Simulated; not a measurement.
BaMn2Bi2, space group I4/mmm: site moment.

Computed with an electronic-structure code: PBE; plane-wave spin-polarised DFT, collinear, PAW, self-consistent single point; PAW set soft_1. Settings: cutoff 420 eV, 10×10×5 k-mesh, Fermi-Dirac occupations, smearing width 0.05 eV, search for lower states off, initial order antiferro q=(0,0,1/2) +-+-, supercell matrix ([1, 0, 0], [0, 1, 0], [0, 0, 2]), start orbitals atoms, PAW set soft 1, starting moments 0 0 3.5 -3.5 3.5 -3.5 0 0 0 0 μB. Functional: PBE. The state is antiferromagnetic and need not be the lowest. The cell is a computed entry of a database, at its computed volume; whether it is the phase that this substance takes at low temperature was not checked, so the results belong to this structure alone. The program's own search for lower states was off in the run that this rests on.

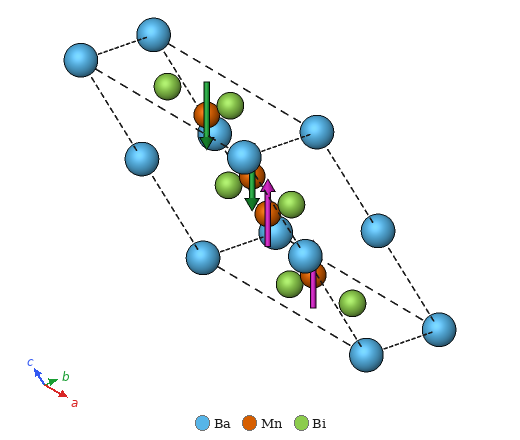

Site moment as arrows, the longest 3.90 μB. Up and down stand for the sign. Arrows give size and sign along the axis of quantisation, drawn up and down the page. The two directions have two colours. Some periodic images of atoms are drawn too.

Q: Read off the main features.

Opposed moments of equal size cancel, so the cell has no net moment. Symmetry leaves 3 kinds of site among the 10 atoms, and equivalent atoms carry values of equal size. Of the site moment by atom, the largest in size is 3.90 μB, on Mn3.

Site moment by atom:

```csv
atom,site moment (μB)
Ba1,0.00
Ba2,0.00
Mn3,3.90
Mn4,-3.90
Mn5,3.90
Mn6,-3.90
Bi7,0.00
Bi8,0.00
Bi9,0.00
Bi10,0.00
```

Measured cost: 52 s on 4 threads of Arm Neoverse V2, shared host (SCF, PBE, spin-polarised, BaMn2Bi2, 10 atoms, k-mesh 10×10×5, cutoff 420 eV).

[Logs and program files are shortened in this print: banners, set-up blocks, solver, clock and traceback lines can be left out without a mark of their own.]

[Logs are printed without paths, hosts, clocks, repeated set-up lines and the standing remarks that a program may print on its own settings, such as how far it seeks lower states.]

[Hosts, paths, dates, database ids (printed as entryN), source tags and the programs' standing remarks are cut or masked in the printed files.]

[Where a cell is said to come from a database of computed structures, the database is the Materials Project.]
